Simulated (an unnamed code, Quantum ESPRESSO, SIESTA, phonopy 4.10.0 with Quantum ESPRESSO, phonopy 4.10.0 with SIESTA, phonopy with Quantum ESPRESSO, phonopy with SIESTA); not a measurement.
# SiC (Moissanite): converging finite-displacement phonons

Aim: how the phonons of SiC (Moissanite) from displaced cells move with one setting.

Calculated with Quantum ESPRESSO 7.5; DFT PBE, scalar-relativistic, plane waves, JTH PAW pseudopotentials (first level).

## Step 1: Set-up

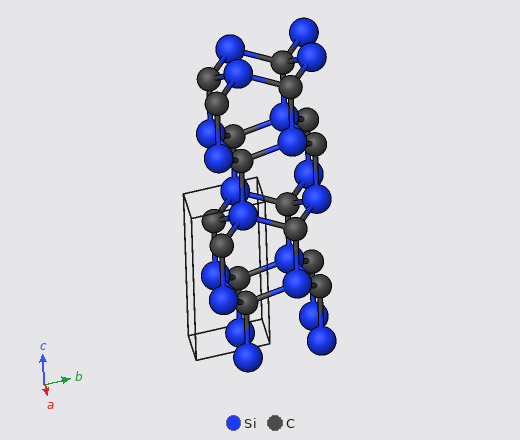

The cell as given, slightly off an axis (silicon blue, carbon dark grey). 2×2×2 cells are drawn. Some periodic images of atoms are drawn too.

## Step 2: A first look

A cheap run with smearing and empty bands tells whether the crystal has a gap, which sets the smearing width and the k meshes later on.

This step: DFT PBE, scalar-relativistic, plane waves, PAW; PAW set soft_1 (unnamed code).

File input.yaml:

```yaml
crystal:
  lattice:
    - [3.076, 0.0, 0.0]
    - [-1.538, 2.66389414, 0.0]
    - [0.0, 0.0, 5.048]
  atoms:
    - { symbol: Si, position: [0.33333333, 0.66666667, 0.0] }
    - { symbol: Si, position: [0.66666667, 0.33333333, 0.5] }
    - { symbol: C, position: [0.33333333, 0.66666667, 0.385] }
    - { symbol: C, position: [0.66666667, 0.33333333, 0.885] }
kpoints:
  mp_grid: { grid: [6, 6, 4] }
hamiltonian:
  xc: pbe
  pseudopotentials: { kind: paw, paw: { folder: soft_1 } }
scf:
  occupations: { method: gaussian, width: 0.1 }
output:
  forces: true
  stress: true
  eigenvalues: true
```

Started as:

```console
dft run input.yaml --threads 4 --pin off --max-ram 9216MiB --backend cpu --events-out ev --progress --plain --runs-dir out
```

Numbers of over 12 decimals in the logs are rounded to 6 here.

Output:

```text
Engine: dft, aarch64-unknown-linux-gnu
Pseudopotentials: kind: paw
Pseudopotential: Si, paw, valence charge 4, recommended cutoff 420 eV (normal), soft_1/Si.paw
Pseudopotential: C, paw, valence charge 4, recommended cutoff 420 eV (normal), soft_1/C.paw
Functional definition: PBE
  parameter kappa = 0.804
  parameter beta = 0.066725
  exchange = pbe_x(kappa = kappa, mu = beta*pi^2/3)
  correlation = pbe_c(beta = beta)
Crystal: 4 atoms, lattice volume = 41.364 Å³
Basis set: ecut = 420 eV, 785 PW (Γ), exchange–correlation on 48×48×72 points (8 copies of the dense FFT grid, shifted against one another)
Bands: 12, of which v1, the nominal top of the filled ones, is band 8 counted from 1 (7 counted from 0)
Symmetry: 12 space group operations
Space group: P63mc (ITA 186), of the structure as read, at distance tolerance 3.5e-5 Å
k-points: 21 of 144 (time reversal used)
[...]
E_smearing   = -0.000000  (= −TS)
  E_closure    = -0.000000  (closes the sum)
  Σ components = -1774.261857   (vs F -1774.261857, Δ=0.00e0)
--- Forces (eV/Å), atoms counted from 1 ---
  atom   1  Si     0.00000000     0.00000000     0.74529398
  atom   2  Si    -0.00000000    -0.00000000     0.74529398
  atom   3  C      0.00000000     0.00000000    -0.74528627
  atom   4  C     -0.00000000    -0.00000000    -0.74528627
  max |Σ_I F_I| component: 1.54e-5 eV/Å
--- Stress (GPa, compression-positive) ---
        5.364477      -0.000000      -0.000000
       -0.000000       5.364477       0.000000
       -0.000000       0.000000       0.352700
  P = ⅓ Tr σ = 3.6939 GPa (36.939 kbar)
--- Band table (eV; the first three rows and the last of 21) ---
  k-point 0: bands = [... 4 lower, 8.2301, 9.5118, 9.5118, 9.7880, 14.4024, 15.7912, 16.2902, 16.2902]
  k-point 1: bands = [... 4 lower, 8.3945, 8.3945, 9.2974, 9.2974, 14.6824, 16.4091, 16.4091, 16.6255]
  k-point 2: bands = [... 4 lower, 8.8209, 8.8209, 8.8209, 8.8209, 15.4873, 15.4873, 16.9540, 16.9540]
  k-point 20: bands = [... 4 lower, 3.9274, 3.9274, 8.0349, 8.0349, 14.5993, 14.5993, 15.7535, 15.7535]
[key lines of the parts left out:]
SCF converged after 8 iterations
Free energy (F): -1774.261857 eV
Fermi energy:    10.948329 eV
```

Elapsed: 1.3 s, on 4 threads of Arm Neoverse V1, shared host; peak memory 0.33 GiB; 2.4 s of CPU time.

Numbers from this step:

```yaml
pressure: 3.694 GPa
gap_on_the_k_mesh: 2.324 eV
volume_per_atom: 10.34 Å³
```

A gap of 2.3 eV opens on this mesh, so the crystal is taken as an insulator; the start stands at 3.7 GPa.

## Step 3: Relaxing the cell, Quantum ESPRESSO PBE

A level has its own equilibrium cell, which is sought here; levels that aren't relaxed below take the first one's cell. Plane waves with JTH PAW potentials: the basis doesn't move with the atoms and converges with the cutoff.

This step: DFT PBE, scalar-relativistic, plane waves, JTH PAW pseudopotentials (Quantum ESPRESSO 7.5).

File relax.py:

```python
import os
import numpy as np
from ase.io import read, write
from ase.calculators.espresso import Espresso, EspressoProfile
from ase.constraints import FixSymmetry
from ase.optimize import BFGS
from ase.filters import FrechetCellFilter

def calculator(label):
    return Espresso(profile=EspressoProfile(command='mpirun -n 4 pw.x -nk 4', pseudo_dir=os.path.abspath('pseudo')), directory=label,
                    pseudopotentials={'Si': 'Si.upf', 'C': 'C.upf'}, kpts=(9, 9, 6),
                    input_data=dict(ecutwfc=68.0, ecutrho=340.0, occupations='smearing', smearing='gaussian', degauss=0.002, conv_thr=1e-10,
                                    mixing_beta=0.7, electron_maxstep=200, tprnfor=True, tstress=True))

atoms = read('POSCAR')
atoms.set_constraint(FixSymmetry(atoms, symprec=1e-3))
atoms.calc = calculator('relax')
opt = BFGS(FrechetCellFilter(atoms), trajectory='relax.traj')
if not opt.run(fmax=0.002, steps=80):
    raise RuntimeError('relaxation not converged')
print('cell', atoms.cell.cellpar().round(4), 'volume per atom', round(atoms.get_volume() / len(atoms), 4))
```

File POSCAR:

```
Si C 
 1.0000000000000000
     3.0760000000000001    0.0000000000000000    0.0000000000000000
    -1.5380000000000000    2.6638941400000000    0.0000000000000000
     0.0000000000000000    0.0000000000000000    5.0480000000000000
 Si  C  
   2   2
Direct
  0.3333333299999999  0.6666666700000000  0.0000000000000000
  0.6666666700000000  0.3333333300000000  0.5000000000000000
  0.3333333299999999  0.6666666700000000  0.3850000000000000
  0.6666666700000000  0.3333333300000000  0.8850000000000000
```

Started as:

```console
python relax.py
```

Output:

```text
[banners, grids, parts of the stress and lines that vanish by symmetry left out]
[clock times left out]
Step          Energy          fmax
BFGS:    0    -1774.181126        0.743827
BFGS:    1    -1774.208161        0.414903
BFGS:    2    -1774.220465        0.167872
BFGS:    3    -1774.220904        0.136213
[...]
BFGS:    9    -1774.222213        0.002876
BFGS:   10    -1774.222214        0.001277
cell [  3.0899   3.0899   5.0716  90.      90.     120.    ] volume per atom 10.4836
```

Relaxation path:

```csv
step,energy less that of the first step (eV),largest force (eV/Å),volume (Å³)
1,0.0000,0.7438,41.36
2,-0.0270,0.4149,41.46
3,-0.0393,0.0636,41.63
4,-0.0398,0.0205,41.67
5,-0.0408,0.0303,41.83
6,-0.0411,0.0192,41.92
7,-0.0411,0.0045,41.94
8,-0.0411,0.0005,41.94
9,-0.0411,0.0023,41.94
10,-0.0411,0.0029,41.94
11,-0.0411,0.0013,41.93
```

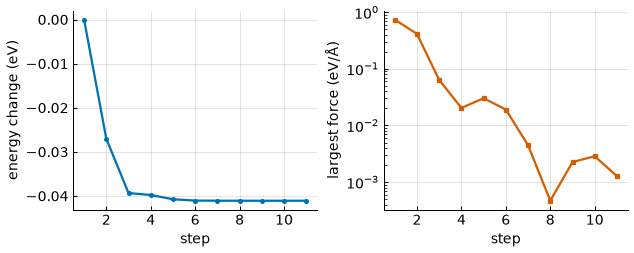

Energy and largest force along the relaxation.

```csv
"conventional cell, symmetrised",before,after,change
a (Å),3.076,3.090,+0.5 %
b (Å),3.076,3.090,+0.5 %
c (Å),5.048,5.072,+0.5 %
volume (Å³/atom),10.34,10.48,+1.4 %
```

The atoms that moved most (Å, as changes of fractional coordinates times the final cell):

```csv
atom,dx,dy,dz,length
C4,0.000,0.000,-0.023,0.023
Si2,0.000,0.000,0.023,0.023
Si1,0.000,0.000,0.023,0.023
C3,0.000,0.000,-0.023,0.023
```

Final coordinates:

```cif
data_structure
_symmetry_space_group_name_H-M 'P 1'
_symmetry_Int_Tables_number 1
_cell_length_a 3.0899
_cell_length_b 3.0899
_cell_length_c 5.0716
_cell_angle_alpha 90.000
_cell_angle_beta 90.000
_cell_angle_gamma 120.000
_cell_volume 41.93
loop_
_atom_site_label
_atom_site_type_symbol
_atom_site_fract_x
_atom_site_fract_y
_atom_site_fract_z
_atom_site_occupancy
Si1 Si 0.33333 0.66667 0.00462 1
Si2 Si 0.66667 0.33333 0.50462 1
C3 C 0.33333 0.66667 0.38038 1
C4 C 0.66667 0.33333 0.88038 1
```

Worked out from the results:

```yaml
volume_per_atom: 10.48 Å³
```

The cutoff is raised for this step, since the stress converges more slowly than the forces and a low one would shrink the cell.

## Step 4: Displaced cells, Quantum ESPRESSO PBE (own cell)

At the zone centre all cells move alike, so single atoms of the unit cell are moved, by 0.02 Å along the few directions that symmetry leaves unlike. A plane-wave run of another program serves as the yardstick of the series.

File forces.py:

```python
import os
import numpy as np
from ase.io import read, write
from ase.calculators.espresso import Espresso, EspressoProfile
from glob import glob

def calculator(label):
    return Espresso(profile=EspressoProfile(command='mpirun -n 4 pw.x -nk 4', pseudo_dir=os.path.abspath('pseudo')), directory=label,
                    pseudopotentials={'Si': 'Si.upf', 'C': 'C.upf'}, kpts=(9, 9, 6),
                    input_data=dict(ecutwfc=50.0, ecutrho=250.0, occupations='smearing', smearing='gaussian', degauss=0.002, conv_thr=1e-10,
                                    mixing_beta=0.7, electron_maxstep=200, tprnfor=True, tstress=False))

forces = []
for name in sorted(glob('POSCAR-*')):
    atoms = read(name, format='vasp')
    atoms.calc = calculator(name.replace('POSCAR', 'disp'))
    forces.append(atoms.get_forces())
    print(name, 'energy', round(atoms.get_potential_energy(), 6), 'eV  largest force', round(float(abs(forces[-1]).max()), 5), 'eV/A', flush=True)
np.save('forces.npy', np.array(forces))
```

File POSCAR:

```
Si C 
 1.0000000000000000
     3.0899224033933286    0.0000000000000000    0.0000000000000000
    -1.5449612016966643    2.6759512970612906    0.0000000000000000
     0.0000000000000000    0.0000000000000000    5.0715796999999991
 Si  C  
   2   2
Direct
  0.3333333333333333  0.6666666666666666  0.0046175000000001
  0.6666666666666666  0.3333333333333333  0.5046175000000001
  0.3333333333333333  0.6666666666666666  0.3803825000000001
  0.6666666666666666  0.3333333333333333  0.8803825000000001
```

File displace.py:

```python
import phonopy
from phonopy.interface.calculator import read_crystal_structure, write_supercells_with_displacements

cell, info = read_crystal_structure('POSCAR', interface_mode='vasp')
ph = phonopy.Phonopy(cell, supercell_matrix=[1, 1, 1], primitive_matrix='P')
ph.generate_displacements(distance=0.02)
write_supercells_with_displacements('vasp', ph.supercell, ph.supercells_with_displacements)
ph.save('phonopy_disp.yaml')
print(len(ph.supercells_with_displacements), 'displaced supercells of', len(ph.supercell), 'atoms')
```

Started as:

```console
python displace.py
python forces.py
```

Output:

```text
POSCAR-001 energy -1774.193339 eV  largest force 0.46595 eV/A
POSCAR-002 energy -1774.193618 eV  largest force 0.43705 eV/A
POSCAR-003 energy -1774.194041 eV  largest force 0.38662 eV/A
POSCAR-004 energy -1774.193907 eV  largest force 0.41357 eV/A
```

The largest force components lie between 0.39 and 0.47 eV/Å. The forces are taken at 50 Ry, well under the cutoff of the relaxation, so they carry a larger basis error.

## Step 5: Force constants by phonopy, Quantum ESPRESSO PBE (own cell)

Forces over shifts give the constants, symmetry fills in the rest, and the drift of the forces is removed so that the acoustic modes vanish at Γ.

File phonons.py:

```python
import numpy as np
import phonopy

ph = phonopy.load('phonopy_disp.yaml', produce_fc=False, is_nac=False)
f = np.load('forces.npy')
ph.forces = f - f.mean(axis=1, keepdims=True)
ph.produce_force_constants()
ph.symmetrize_force_constants()
ph.run_qpoints([[0, 0, 0]])
print('THz', np.round(ph.qpoints.frequencies[0], 3))
ph.set_irreps([0, 0, 0], degeneracy_tolerance=0.05)
ph.show_irreps()
```

Started as:

```console
python phonons.py
```

Output:

```text
THz [-0.    -0.     0.     7.628  7.628 17.541 22.166 22.166 22.514 23.288
 23.288 24.476]

-------------------------------
  Irreducible representations
-------------------------------
q-point: [0. 0. 0.]
Point group: 6mm
Point group at q-point: 6mm

Original rotation matrices:

     1         2         3         4         5         6
 --------  --------  --------  --------  --------  --------
  1  0  0   1 -1  0   0 -1  0  -1  0  0  -1  1  0   0  1  0
  0  1  0   1  0  0   1 -1  0   0 -1  0  -1  0  0  -1  1  0
  0  0  1   0  0  1   0  0  1   0  0  1   0  0  1   0  0  1

     7         8         9        10        11        12
 --------  --------  --------  --------  --------  --------
  0  1  0   1  0  0   1 -1  0   0 -1  0  -1  0  0  -1  1  0
  1  0  0   1 -1  0   0 -1  0  -1  0  0  -1  1  0   0  1  0
  0  0  1   0  0  1   0  0  1   0  0  1   0  0  1   0  0  1

Transformation matrix:

 1.000 -0.000  0.000
 0.000  1.000  0.000
 0.000  0.000  1.000

Rotation matrices after transformation matrix:

     E        C6        C3        C2        C3        C6
 --------  --------  --------  --------  --------  --------
  1  0  0   1 -1  0   0 -1  0  -1  0  0  -1  1  0   0  1  0
  0  1  0   1  0  0   1 -1  0   0 -1  0  -1  0  0  -1  1  0
  0  0  1   0  0  1   0  0  1   0  0  1   0  0  1   0  0  1

    sgd       sgv       sgd       sgv       sgd       sgv
 --------  --------  --------  --------  --------  --------
  0  1  0   1  0  0   1 -1  0   0 -1  0  -1  0  0  -1  1  0
  1  0  0   1 -1  0   0 -1  0  -1  0  0  -1  1  0   0  1  0
  0  0  1   0  0  1   0  0  1   0  0  1   0  0  1   0  0  1

Character table:

  1 (  -0.000): Not found. Try adjusting tolerance value in IRREPS.
    ( 3,   0.0) ( 2,   0.0) ( 0,   0.0) ( 1, 180.0) ( 0,   0.0) ( 2,   0.0)
    ( 1,   0.0) ( 1,   0.0) ( 1,   0.0) ( 1,   0.0) ( 1,   0.0) ( 1,   0.0)

  4 (   7.628): E2
    ( 2,   0.0) ( 1, 180.0) ( 1, 180.0) ( 2,   0.0) ( 1, 180.0) ( 1, 180.0)
    ( 0,   0.0) ( 0,   0.0) ( 0,   0.0) ( 0,   0.0) ( 0,   0.0) ( 0,   0.0)

  6 (  17.541): B1
    ( 1,   0.0) ( 1, 180.0) ( 1,   0.0) ( 1, 180.0) ( 1,   0.0) ( 1, 180.0)
    ( 1, 180.0) ( 1,   0.0) ( 1, 180.0) ( 1,   0.0) ( 1, 180.0) ( 1,   0.0)

  7 (  22.166): E2
    ( 2,   0.0) ( 1, 180.0) ( 1, 180.0) ( 2,   0.0) ( 1, 180.0) ( 1, 180.0)
    ( 0,   0.0) ( 0,   0.0) ( 0,   0.0) ( 0,   0.0) ( 0,   0.0) ( 0,   0.0)

  9 (  22.514): A1
    ( 1,   0.0) ( 1,   0.0) ( 1,   0.0) ( 1,   0.0) ( 1,   0.0) ( 1,   0.0)
    ( 1,   0.0) ( 1,   0.0) ( 1,   0.0) ( 1,   0.0) ( 1,   0.0) ( 1,   0.0)

 10 (  23.288): E1
    ( 2,   0.0) ( 1,   0.0) ( 1, 180.0) ( 2, 180.0) ( 1, 180.0) ( 1,   0.0)
    ( 0,   0.0) ( 0,   0.0) ( 0,   0.0) ( 0,   0.0) ( 0,   0.0) ( 0,   0.0)

 12 (  24.476): B1
    ( 1,   0.0) ( 1, 180.0) ( 1,   0.0) ( 1, 180.0) ( 1,   0.0) ( 1, 180.0)
    ( 1, 180.0) ( 1,   0.0) ( 1, 180.0) ( 1,   0.0) ( 1, 180.0) ( 1,   0.0)
```

Numbers from this step:

```
highest optical zone-centre mode (no LO-TO term) : 816.4 cm⁻¹
lowest optical zone-centre mode                  : 254.4 cm⁻¹
```

No LO-TO term; unit eigenvectors of the mass-weighted matrix. Modes at Γ, with each element's share of the kinetic energy:

```csv
mode,frequency (cm⁻¹),Si %,C %
1,0.0,70,30
2,0.0,70,30
3,0.0,70,30
4,254.4,73,27
5,254.4,73,27
6,585.1,100,0
7,739.4,27,73
8,739.4,27,73
9,751.0,30,70
10,776.8,30,70
11,776.8,30,70
12,816.4,0,100
```

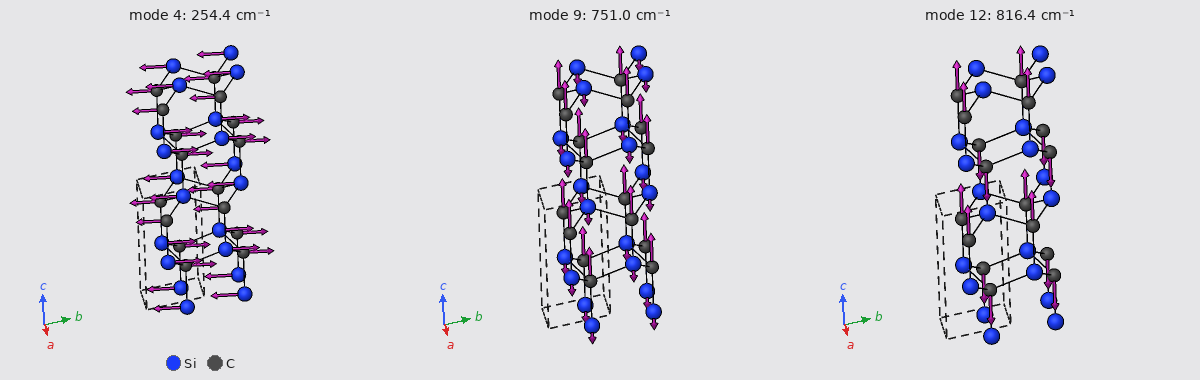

Displacement patterns of modes 4, 9 and 12 at Γ; arrows are exaggerated. 2×2×2 cells are drawn. Some periodic images of atoms are drawn too.

The lowest optical mode at Γ lies at 254 cm⁻¹.

## Step 6: Displaced cells, energy shift 0.001 Ry

The energy shift sets how far the orbitals reach: a small one means longer, softer and dearer orbitals. Strictly confined atomic orbitals (DZP) keep the basis small; forces then carry an error of the basis and a ripple from the real-space grid.

This step: DFT PBE, numerical atomic orbitals (DZP), PseudoDojo norm-conserving pseudopotentials converted to PSML (SIESTA 5.4.2).

File forces.py:

```python
import os
import numpy as np
from ase.io import read, write
from ase.units import Rydberg
from ase.calculators.siesta import Siesta
from ase.calculators.siesta.parameters import Species
from glob import glob

def calculator(label):
    return Siesta(label='siesta', directory=label, command='mpirun -n 4 siesta < PREFIX.fdf > PREFIX.out', xc='PBE', basis_set='DZP',
                  energy_shift=0.001 * Rydberg, mesh_cutoff=800 * Rydberg, spin='non-polarized', pseudo_path=os.path.abspath('pseudo'), symlink_pseudos=True,
                  species=[Species(symbol=e, basis_set='DZP', pseudopotential=e + '.psml') for e in ['Si', 'C']],
                  fdf_arguments={'kgrid.MonkhorstPack': ['9 0 0 0.0', '0 9 0 0.0', '0 0 6 0.0'], 'SCF.DM.Tolerance': 1e-6, 'MaxSCFIterations': 200, 'SCF.MustConverge': True,
                                 'ElectronicTemperature': '0.01 eV', 'SCF.Mixer.Weight': 0.2, 'SCF.Mixer.History': 8, 'Diag.ParallelOverK': True,
                                 'Grid.CellSampling': ['0.5 0.5 0.0', '0.5 0.0 0.5', '0.0 0.5 0.5']})

forces = []
for name in sorted(glob('POSCAR-*')):
    atoms = read(name, format='vasp')
    atoms.calc = calculator(name.replace('POSCAR', 'disp'))
    forces.append(atoms.get_forces())
    print(name, 'energy', round(atoms.get_potential_energy(), 6), 'eV  largest force', round(float(abs(forces[-1]).max()), 5), 'eV/A', flush=True)
np.save('forces.npy', np.array(forces))
```

POSCAR is that of step 4.

displace.py is that of step 4.

Started as:

```console
python displace.py
python forces.py
```

Output:

```text
POSCAR-001 energy -558.254912 eV  largest force 0.47015 eV/A
POSCAR-002 energy -558.254285 eV  largest force 0.49028 eV/A
POSCAR-003 energy -558.254783 eV  largest force 0.43747 eV/A
POSCAR-004 energy -558.255435 eV  largest force 0.41421 eV/A
```

The largest force components lie between 0.41 and 0.49 eV/Å.

## Step 7: Force constants by phonopy, energy shift 0.001 Ry

phonons.py is that of step 5.

Started as:

```console
python phonons.py
```

Output:

```text
THz [-0.     0.     0.     7.679  7.679 17.972 23.324 23.324 23.564 24.351
 24.351 25.015]

-------------------------------
  Irreducible representations
-------------------------------
q-point: [0. 0. 0.]
Point group: 6mm
Point group at q-point: 6mm

Original rotation matrices:

     1         2         3         4         5         6
 --------  --------  --------  --------  --------  --------
  1  0  0   1 -1  0   0 -1  0  -1  0  0  -1  1  0   0  1  0
  0  1  0   1  0  0   1 -1  0   0 -1  0  -1  0  0  -1  1  0
  0  0  1   0  0  1   0  0  1   0  0  1   0  0  1   0  0  1

     7         8         9        10        11        12
 --------  --------  --------  --------  --------  --------
[...]
Transformation matrix:

 1.000 -0.000  0.000
 0.000  1.000  0.000
 0.000  0.000  1.000

Rotation matrices after transformation matrix:

     E        C6        C3        C2        C3        C6
 --------  --------  --------  --------  --------  --------
[...]
sgd       sgv       sgd       sgv       sgd       sgv
 --------  --------  --------  --------  --------  --------
[...]
1  0  0   1 -1  0   0 -1  0  -1  0  0  -1  1  0   0  1  0
  0  0  1   0  0  1   0  0  1   0  0  1   0  0  1   0  0  1

Character table:

  1 (  -0.000): Not found. Try adjusting tolerance value in IRREPS.
    ( 3,   0.0) ( 2,   0.0) ( 0,   0.0) ( 1, 180.0) ( 0,   0.0) ( 2,   0.0)
    ( 1,   0.0) ( 1,   0.0) ( 1,   0.0) ( 1,   0.0) ( 1,   0.0) ( 1,   0.0)

  4 (   7.679): E2
    ( 2,   0.0) ( 1, 180.0) ( 1, 180.0) ( 2,   0.0) ( 1, 180.0) ( 1, 180.0)
[...]
6 (  17.972): B1
[...]
7 (  23.324): E2
[...]
9 (  23.564): A1
[...]
10 (  24.351): E1
[...]
12 (  25.015): B1
    ( 1,   0.0) ( 1, 180.0) ( 1,   0.0) ( 1, 180.0) ( 1,   0.0) ( 1, 180.0)
    ( 1, 180.0) ( 1,   0.0) ( 1, 180.0) ( 1,   0.0) ( 1, 180.0) ( 1,   0.0)
```

The highest optical mode goes from 816 cm⁻¹ in the first run to 834 cm⁻¹ in the same cell.

## Step 8: Side by side: Quantum ESPRESSO PBE JTH PAW 50 (own cell) and SIESTA PBE DZP, shift 0.001 Ry

Modes are matched by rank at each shared wavevector, so modes of unlike symmetry can be paired where their order differs.

Worked out from the results:

```
root-mean-square difference : 28.4 cm⁻¹
largest difference          : 38.62 cm⁻¹
```

Mode numbers are those of the first run; the acoustic modes at Γ are left out. Frequencies side by side, by row:

```csv
q (reciprocal lattice),mode,Quantum ESPRESSO PBE JTH PAW 50 (own cell) (cm⁻¹),"SIESTA PBE DZP, shift 0.001 Ry (cm⁻¹)"
0 0 0,4,254.4,256.2
0 0 0,5,254.4,256.2
0 0 0,6,585.1,599.5
0 0 0,7,739.4,778
0 0 0,8,739.4,778
0 0 0,9,751,786
0 0 0,10,776.8,812.3
0 0 0,11,776.8,812.3
0 0 0,12,816.4,834.4
```

The largest difference on the solved modes is 38.6 cm⁻¹, 4.7 % of the first level's highest frequency, between 739 and 778 cm⁻¹ as paired by rank.

## Step 9: Forces on displaced atoms, energy shift 0.005 Ry

forces.py, as its differences from that of step 6:

```diff
@@ -10,3 +10,3 @@
     return Siesta(label='siesta', directory=label, command='mpirun -n 4 siesta < PREFIX.fdf > PREFIX.out', xc='PBE', basis_set='DZP',
-                  energy_shift=0.001 * Rydberg, mesh_cutoff=800 * Rydberg, spin='non-polarized', pseudo_path=os.path.abspath('pseudo'), symlink_pseudos=True,
+                  energy_shift=0.005 * Rydberg, mesh_cutoff=800 * Rydberg, spin='non-polarized', pseudo_path=os.path.abspath('pseudo'), symlink_pseudos=True,
                   species=[Species(symbol=e, basis_set='DZP', pseudopotential=e + '.psml') for e in ['Si', 'C']],
```

POSCAR is that of step 6.

displace.py is that of step 6.

Started as:

```console
python displace.py
python forces.py
```

Output:

```text
POSCAR-001 energy -558.22142 eV  largest force 0.47282 eV/A
POSCAR-002 energy -558.220968 eV  largest force 0.48281 eV/A
POSCAR-003 energy -558.221433 eV  largest force 0.43387 eV/A
POSCAR-004 energy -558.221911 eV  largest force 0.42065 eV/A
```

The largest force components lie between 0.42 and 0.48 eV/Å.

(Part 1 of 2 ends here.)

[Host names and launcher messages were left out of these logs when they were recorded.]

[Logs are printed without paths, hosts, clocks, repeated set-up lines and the standing remarks that a program may print on its own settings, such as how far it seeks lower states.]

[Hosts, paths, dates, database ids (printed as entryN), source tags and the programs' standing remarks are cut or masked in the printed files.]
